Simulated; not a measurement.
# LaFeAsO: the cost of one run

Computed with an electronic-structure code (DFT PBE+U (U_eff = 4 eV on Fe 3d), scalar-relativistic, plane waves, PAW, unless a step's input says otherwise).

4 further runs of the same task are left out: 1 that didn't finish, 3 set aside as unsound or not needed.

## (1) The starting structure

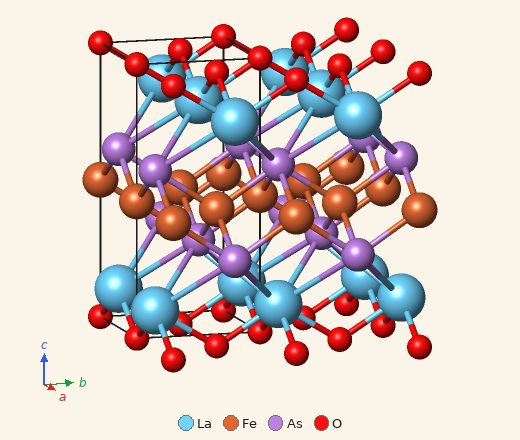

Start, viewed slightly off an axis; lanthanum blue, iron orange, arsenic purple, oxygen red. 2×2×1 cells are drawn. Atoms on the faces are drawn again on the opposite ones.

Structure file:

```
La Fe As O
1.0
     4.03533    0.00000    0.00000
     0.00000    4.03533    0.00000
     0.00000    0.00000    8.74090
La Fe As O
2 2 2 2
Cartesian
  2.0177 0.0000 1.2372
  0.0000 2.0177 7.5037
  0.0000 0.0000 4.3704
  2.0177 2.0177 4.3704
  2.0177 0.0000 5.6921
  0.0000 2.0177 3.0488
  0.0000 0.0000 0.0000
  2.0177 2.0177 0.0000
```

The moments start at Fe 4.00 μB.

## (2) First run, at the start cell

input.yaml

```yaml
crystal:
  lattice:
    - [4.03533, 0.0, 0.0]
    - [0.0, 4.03533, 0.0]
    - [0.0, 0.0, 8.7409]
  atoms:
    - { symbol: La, position: [0.5, 0.0, 0.14154] }
    - { symbol: La, position: [0.0, 0.5, 0.85846] }
    - { symbol: Fe, position: [0.0, 0.0, 0.5], spin: 4.0 }
    - { symbol: Fe, position: [0.5, 0.5, 0.5], spin: 4.0 }
    - { symbol: As, position: [0.5, 0.0, 0.6512] }
    - { symbol: As, position: [0.0, 0.5, 0.3488] }
    - { symbol: O, position: [0.0, 0.0, 0.0] }
    - { symbol: O, position: [0.5, 0.5, 0.0] }
basis:
  ecutwfc: 420
  ecutrho_ratio: 4
kpoints:
  mp_grid: { grid: [4, 4, 2] }
hamiltonian:
  xc: pbe
  hubbard: { sites: [{ species: Fe, l: d, u_eff: 4.0 }] }
scf:
  occupations: { method: gaussian, width: 0.05 }
output:
  forces: true
  stress: true
  eigenvalues: true
  populations: true
  hubbard: { sites: [{ species: La, l: f }, { species: Fe, l: d }] }
magnetization:
  spin_polarized: true
```

Started as:

```console
$ dft run input.yaml --threads 4 --pin off --max-ram 10240MiB --backend cpu --events-out ev --progress --plain --runs-dir out
```

Q: Estimate wall time and peak memory on 4 threads of Arm Neoverse V2, shared host.

About 4.1 min, with a peak of 1.4 GiB.
